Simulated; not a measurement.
# H_O (+2) in a 72-atom cell of ZnO (P6_3mc), part 2 of 2

How does the lattice of ZnO (P6_3mc) respond to H_O at charge +2, and which states lie at the filling edge? The model is a cell of 72 host atoms with 1 O taken out and 1 H put in.

Plane-wave PAW DFT, r2SCAN; relaxation and single points of a defect supercell at fixed charge in a uniform background.

So far: The starting structure; Relaxing the atoms, r2SCAN.

## Step 3: Single point on the relaxed structure

Level of this step: plane-wave PAW DFT, r2SCAN; single point of a charged defect supercell on the structure relaxed with r2SCAN; PAW set soft_1.

The relaxed structure is kept and the sampling changed to a 2×2×2 shifted mesh. This run also reports how far each state near the gap is spread, and the spin density at the nuclei.

The sampling is now a 2×2×2 shifted mesh.

Input file qp2_M1.point/input.yaml:

```yaml
crystal:
  checkpoint: "../qp2_M1.relax.run"
  host: checkpoint
total_charge: 2
basis:
  ecutwfc: 500
  xc_grid: 2
hamiltonian:
  xc: r2scan
  pseudopotentials: { kind: paw, paw: { folder: soft_1 } }
kpoints:
  mp_grid: { grid: [2, 2, 2], shift: [0.5, 0.5, 0.5] }
magnetization:
  spin_polarized: true
  initial_magnetization: 1
  spin_locking: { lock_magnetization: hard }
scf:
  occupations: { method: fermi_dirac, width: 0.01 }
  max_iter: 60
output:
  forces: true
  eigenvalues: true
  charged_corrections:
    epsilon: [5.3, 5.3, 5.34]
    static_epsilon: [10.07, 10.07, 10.93]
    defect_position: [0.555556, 0.444444, 0.439946]
  eigenstates: { localisation: true }
  populations: true
  efg: {}
  band_densities: [{ bands: [v1, v1] }, { bands: [c1, c1] }]
  write_density: true
  write_potential: true
  volumetric_format: npy
checkpoint:
  read: "../qp2_M1.relax.run"
  write: "../qp2_M1.point.run"
  compress: false
  write_wavefunctions: false
  write_every: 100000
```

Run with:

```sh
> dft run input.yaml --threads 4 --pin off --max-ram 15073MiB --backend cpu --events-out ev --progress --plain --runs-dir out
```

Numbers of over 12 decimals in the logs are rounded to 6 here.

What it wrote:

```text
[...]
crystal.checkpoint: the structure is that of <dir>, a `relax` run, at its step 6: its result, under r2scan at a charge of 2 e; 72 atoms read, 0 with a starting moment; crystal.structure_sha256 for this input is
[...]
Crystal: 72 atoms, lattice volume = 850.248 Å³
Basis set: ecut = 500 eV, 21561 PW (Γ), exchange–correlation on 144×144×160 points (8 copies of the dense FFT grid, shifted against one another)
Bands: 393, of which v1, the nominal top of the filled ones, is band 321 counted from 1 (320 counted from 0)
Symmetry: 1 space group operations
[...]
k-points: 4 of 8 (time reversal used)
[...]
Stability of the state it starts from, as read at its close in the collinear treatment: not read, because the mixer in use, unlike msr1, does not test its closes by its own steps (another_mixer); its run was given moments
Starting moments: Σ|m| = 1 μB on 72 of 72 sites; this step starts from the density that it was given
[...]
SCF iter   1: F=—  HF=-139678.698974 eV  |F-HF|=—  |Δ(HF+E_count)|=         —  Δρ=2.00e-3 (↑6.47e-4 ↓2.00e-3)  dr2=1.88e-2  dr2_τ=3.09e-4  dr2_m=9.95e-3  M=1.000 μB ∫|m|=1.220 μB  β_m=1.20  ethr=2.74e-6  ⟨swp⟩=4.5  Hψ=20849  notcnv=0
[...]
spin=Collinear: Kerker preconditioning applied to the charge; magnetization (m = ρ↑ − ρ↓) channel mixes plain (no charge-response kernel on spin).
SCF iter   2: F=—  HF=-139678.702872 eV  |F-HF|=—  |Δ(HF+E_count)|=   3.90e-3  Δρ=7.45e-4 (↑6.81e-4 ↓7.45e-4)  dr2=1.03e-2  dr2_τ=5.50e-5  dr2_m=7.36e-5  M=1.000 μB ∫|m|=1.221 μB  β_m=1.20  ethr=2.74e-6  ⟨swp⟩=2.1  Hψ=6289  notcnv=0  κ⁻¹=1.0e0(r=1)
[...]
SCF iter  16: F=-139678.708104 eV  HF=-139678.708104 eV  |F-HF|=4.31e-9  |Δ(HF+E_count)|=   5.59e-8  Δρ=9.28e-7 (↑8.32e-7 ↓9.28e-7)  dr2=2.29e-8  dr2_τ=6.73e-11  dr2_m=2.87e-10  M=1.000 μB ∫|m|=1.219 μB  ethr=1.33e-11  ⟨swp⟩=7.0  Hψ=16489  notcnv=0
SCF 1 converged in 16 iterations: F = -139678.708104 eV  dr2 = 2.29e-8
[...]
this state was not tested for a lower state beside it, because the mixer in use, unlike msr1, does not test its closes by its own steps (another_mixer; see scf.mixing.algorithm and scf.lower_state_search)
SCF converged after 16 iterations
Magnetization: 1.0000 μB (321.0000 up, 320.0000 down)
Absolute magnetization: 1.2251 μB (∫|ρ↑−ρ↓|, with the PAW one-centre terms)
[...]
Per-site moments (μB) at R_I (Å): [(0.00752536, 0.809370), (0.012377, 0.811266), (0.010102, 0.799339), [... 69 left out ...]
Free energy (F): -139678.708104 eV
[...]
Internal energy: -139678.702285 eV  (E = F + TS)
E sigma→0 (E₀):  -139678.705194 eV
Entropy (-TS):   -0.005818 eV (-0.081 meV/atom)
Fermi energy:    6.664081 (↑ 7.811444, ↓ 6.642843) eV
[...]
--- Forces (eV/Å), atoms counted from 1 ---
  atom   1  Zn     0.00095910    -0.00338799    -0.00934710
  atom   2  Zn     0.00784082     0.00075022     0.00242384
  [... 25 atoms left out ...]
  atom  28  O      0.01645759    -0.00811601     0.01449560
  [... 1 atom left out ...]
  atom  30  Zn    -0.01432915    -0.00718196     0.00181112
  [... 1 atom left out ...]
  atom  32  O     -0.00094868    -0.00035621     0.00162151
  atom  33  Zn     0.01277703    -0.00457973    -0.02614169
  [... 1 atom left out ...]
  atom  35  H      0.03052170    -0.02514389     0.00216749
  atom  36  O     -0.01223748     0.00685313    -0.00138784
  [... 1 atom left out ...]
  atom  38  Zn     0.00907547     0.00585010     0.00141670
  [... 1 atom left out ...]
  atom  40  O     -0.02819420     0.01007061     0.00410755
  [... 19 atoms left out ...]
  atom  60  O      0.01068694    -0.01673373     0.00781006
  [... 1 atom left out ...]
  atom  62  Zn    -0.01077379     0.01976180    -0.00396590
  [... 10 atoms left out ...]
  max |Σ_I F_I| component: 2.91e-2 eV/Å
--- PAW observables at the nuclei: V_zz in 10²¹ V/m², potentials from the cell's mean, atoms counted from 1 ---
  [... 54 lines on atoms farther from the defect left out ...]
  atom  28  O  V_zz =    +1.252259   η = 0.3594   by run symmetry: allowed
            electrostatic potential = -623.652468 V   contact ρ = 2155.441743 e/Å³   contact ρ_s (e/Å³): all electrons +0.011852, valence +0.040345
  [... 2 lines on atoms farther from the defect left out ...]
  atom  30  Zn V_zz =    +9.995961   η = 0.0388   by run symmetry: allowed
[...]
atom  32  O  V_zz =    +0.860884   η = 0.3097   by run symmetry: allowed
[...]
atom  33  Zn V_zz =   +11.659868   η = 0.0062   by run symmetry: allowed
[...]
atom  35  H  V_zz =    +0.078444   η = 0.6626   by run symmetry: allowed
[...]
atom  36  O  V_zz =    +1.092795   η = 0.6215   by run symmetry: allowed
[...]
atom  38  Zn V_zz =    +8.761442   η = 0.0468   by run symmetry: allowed
[...]
atom  40  O  V_zz =    +0.795504   η = 0.1485   by run symmetry: allowed
[...]
atom  60  O  V_zz =    +1.256045   η = 0.3839   by run symmetry: allowed
[...]
atom  62  Zn V_zz =   +10.459016   η = 0.0361   by run symmetry: allowed
[...]
F Makov-Payne    = n/a  (the rows are of the electrons' constant alone; dft place-levels tells what screens the charge)
[...]
--- Band table (eV; the first three rows and the last of 8) ---
[...]
[... further k-points left out ...]
--- Löwdin populations: 72 sites ---
  site symbol       q [e]    m [muB]
     0     Zn     10.5050     0.0038
     1     Zn     10.5031     0.0064
  [... 25 atoms left out ...]
    27      O      7.2968     0.0171
  [... 1 atom left out ...]
    29     Zn     10.5434     0.0006
  [... 1 atom left out ...]
    31      O      7.2958     0.0177
    32     Zn     10.5420     0.0013
  [... 1 atom left out ...]
    34      H      1.5914    -0.0004
    35      O      7.2965     0.0194
  [... 1 atom left out ...]
    37     Zn     10.5416     0.0007
  [... 1 atom left out ...]
    39      O      7.2954     0.0198
  [... 19 atoms left out ...]
    59      O      7.2968     0.0171
  [... 1 atom left out ...]
    61     Zn     10.5435     0.0006
  [... 10 atoms left out ...]
  spilling = 0.008990 (of n_electrons = 641.000000)
--- Band densities, each state counted as filled ---
  window                                       electrons  max residual (eV)  cut levels
  bands: [v1, v1]                    1.000000 + 1.000000             4.8e-5           0
  bands: [c1, c1]                    1.000000 + 1.000000             2.5e-4           0
```

Wall time 8.9 min (4 threads of Arm Neoverse V2, shared host); peak memory 8.2 GiB; 35 min of CPU time.

Under r2SCAN at a 2×2×2 shifted mesh the largest force component on this structure is 0.03 eV/Å.

From eigenstates.tsv, first k-point; energies on the run's zero. The participation number counts the atoms that a state is spread over, of 72; bands count from 0.

```tsv
spin	band	energy (eV)	occupation	participation	largest share on	share
down	315	6.345	1.00	45.7	O72	0.05
down	316	6.398	1.00	56.1	O47	0.03
down	317	6.414	1.00	50.6	O56	0.03
down	318	6.433	1.00	50.7	O63	0.04
down	319	6.552	1.00	55.0	O51	0.03
down	320	6.633	0.73	54.9	O23	0.03
down	321	9.444	0.00	68.5	Zn62	0.03
down	322	10.132	0.00	52.1	Zn38	0.04
down	323	10.172	0.00	49.9	H35	0.05
down	324	10.729	0.00	61.8	Zn69	0.03
down	325	10.878	0.00	31.4	H35	0.09
up	315	6.298	1.00	45.1	O72	0.05
up	316	6.352	1.00	55.5	O47	0.04
up	317	6.374	1.00	46.6	O12	0.04
up	318	6.386	1.00	51.0	O39	0.04
up	319	6.513	1.00	55.2	O51	0.03
up	320	6.585	1.00	56.5	O23	0.03
up	321	9.423	0.00	68.7	Zn62	0.03
up	322	10.114	0.00	52.4	Zn38	0.04
up	323	10.154	0.00	50.0	H35	0.05
up	324	10.710	0.00	61.8	Zn69	0.03
up	325	10.863	0.00	31.0	H35	0.09
```

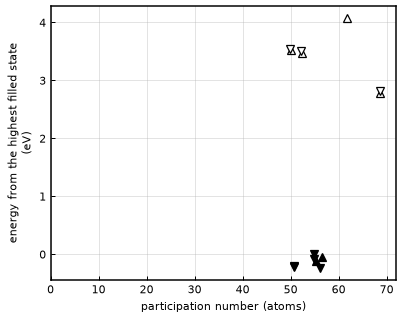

States next to the filling edge at the first k-point: energy against spread. Filled marks are occupied, open marks empty; triangles up and down are the spins.

Valence electrons by atom (Löwdin), nearest atoms first, with the excess over far atoms of the same element, which can also hold differences between inequivalent host sites (the log counts sites from 0):

```tsv
atom	distance from the centre (Å)	electrons	excess
H35	0.05	1.591	-
Zn38	2.00	10.542	0.035
Zn30	2.03	10.543	0.037
Zn62	2.04	10.543	0.037
Zn33	2.06	10.542	0.036
O28	3.17	7.297	0.005
O60	3.17	7.297	0.005
O36	3.18	7.297	0.005
```

The atoms' spheres hold 1.05 of the 1 μB, none over 0.04 μB.

Contact couplings A = (2/3) μ0 ge μB gN μN ρs / (2S h), for each element's most abundant magnetic isotope:

```tsv
atom	isotope	distance from the centre (Å)	contact spin density (e/Å³)	A (MHz)
Zn50	67Zn	5.92	-0.216	-9.0
Zn2	67Zn	5.92	-0.215	-8.9
Zn66	67Zn	5.92	-0.215	-8.9
Zn10	67Zn	6.74	-0.210	-8.7
Zn42	67Zn	6.74	-0.210	-8.7
Zn18	67Zn	6.74	-0.204	-8.5
Zn53	67Zn	6.47	-0.186	-7.7
Zn21	67Zn	6.46	-0.176	-7.3
Zn49	67Zn	5.94	-0.173	-7.2
Zn34	67Zn	4.94	-0.171	-7.1
```

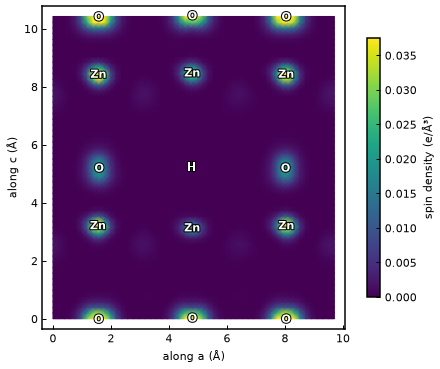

Spin density in the ac plane at fractional y = 0.444, through the centre, with atoms of Zn and O and H within 0.45 Å of it.

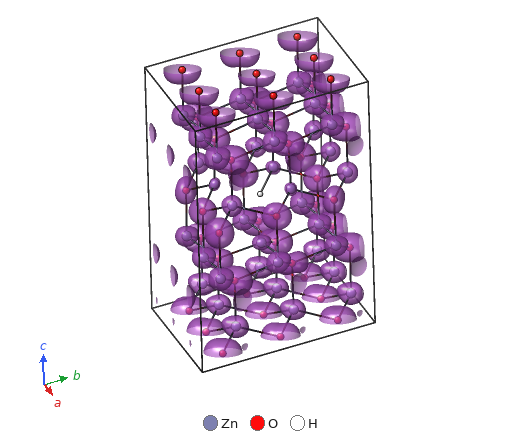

Surface of spin density = 0.005 e/Å³, which holds about 70 % of the integral of its size.

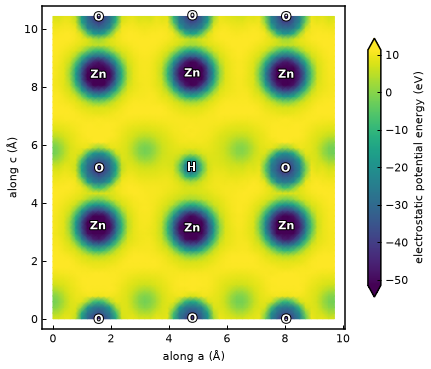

Electrostatic potential energy in the ac plane at fractional y = 0.444, through the centre, with atoms of Zn and O and H within 0.45 Å of it. With pseudopotentials it is smooth inside the atoms' cores, unlike the true potential.

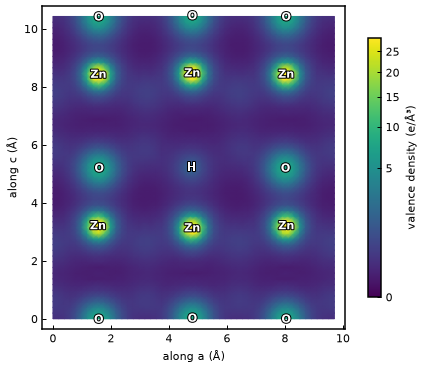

Valence density in the ac plane at fractional y = 0.444, through the centre, with atoms of Zn and O and H within 0.45 Å of it. It is the smooth field of the valence electrons, not physical close to the nuclei. The colour scale is stretched toward low values.

From the caveats of place-levels on the r2SCAN run of this state at a 2×2×2 shifted mesh, each cut to its opening words:

- charge +2 (1 μB): it parts from the run at its places by a charge that spreads by about 3.2 Å along one vector (1.5 Å or more is wide), by its potential at epsilon [5.3, 5.3, [...]
- charge +2 (1 μB): a band-filling correction moves a carrier to the host's band edge, which changes its energy by -0.428 eV
- charge +2 (1 μB): its moments are held at its close (magnetization.spin_locking), by a field of 0.021 eV a Bohr magneton, and its energy and levels are of the state that this [...]
- charge +2 (1 μB): flagged: stability check not made

## Step 4: Summary of results

| Item | Value |
| --- | --- |
| charge | +2 |
| total moment | 1.00 μB, locked in the input |
| energy gained in the first finished relaxation of this state as set up | 1.36 eV, from the randomly displaced start |
| largest displacement from the ideal sites | 0.08 Å |
| neighbours of H35 | Zn 1.96, Zn 2.03, Zn 2.05, Zn 2.09, O 3.13, O 3.16, O 3.17, O 3.18, O 3.18, O 3.18, O 3.21, O 3.21, O 3.21, O 3.22 Å |
| move of H35 off its site | 0.05 Å |
| states at the filling edge | filled in part |

At charge +2 the cell relaxes by 1.36 eV from its start (a figure that depends in part on that start) in its first finished relaxation; after the last one (r2SCAN) atoms stand up to 0.08 Å from the ideal sites. place-levels (r2SCAN) holds charge +2 at 1 μB, and puts (+2/+1) at 0.00 eV (with band filling) above the valence top, with a gap of 1.23 eV. The energy fell by 1.359 eV from the randomly displaced start; against the sites as typed, Zn33 ends farthest off, by 0.08 Å. Against a neutral run at the same places, place-levels reads the difference in charge as wide (3.21 Å where it is widest against the cell, wide from 1.46 Å); the carrier so read can be that of either run. Under r2SCAN at a 2×2×2 shifted mesh, some levels at the filling edge are filled in part, under a smearing of 0.01 eV. Under r2SCAN at a 2×2×2 shifted mesh, the place-levels run that reads this state adds a band-filling term of -0.43 eV, which it does where it finds carriers beyond a band edge of the host. Under r2SCAN the spin or a carrier reads as spread out; as far as it is, those hyperfine couplings shrink as the cell grows and aren't those of a centre alone. Keep in mind: r2SCAN makes the gap too small and tends to spread out bound carriers.

[Logs are printed without paths, hosts, clocks, repeated set-up lines and the standing remarks that a program may print on its own settings, such as how far it seeks lower states.]

[Hosts, paths, dates, database ids (printed as entryN), source tags and the programs' standing remarks are cut or masked in the printed files.]

[A defect's name tells the site on which it was built; relaxed atoms can leave that site.]

[For some hosts the program warned that the k-mesh of the response run may be too coarse for force constants and the static dielectric constant; such warnings are not shown here.]
